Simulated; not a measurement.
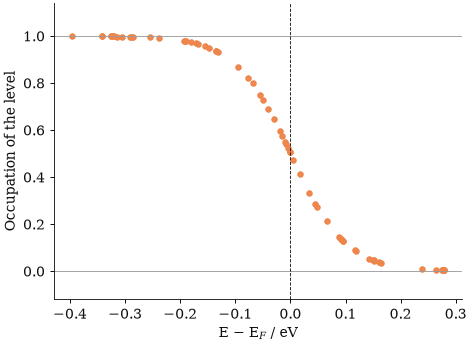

Occupations of the one-electron levels of the k mesh against their energy, from a run on GdBRh₃, space group Pm-3m (No. 221), 10 atoms in the cell, with the program.

### Which smearing scheme was used (Fermi-Dirac, Gaussian, Methfessel-Paxton or cold), and about what width?

Fermi-Dirac smearing with a width of 0.05 eV. The occupations stay between 0 and 1 and have long exponential tails; the slope at the Fermi level is 1/(4 × width).

Time and hardware: the run behind this (10 atoms in its input) took 80 s of wall time on one thread of Arm Neoverse V1. The host was shared with other jobs. The program was a development build.
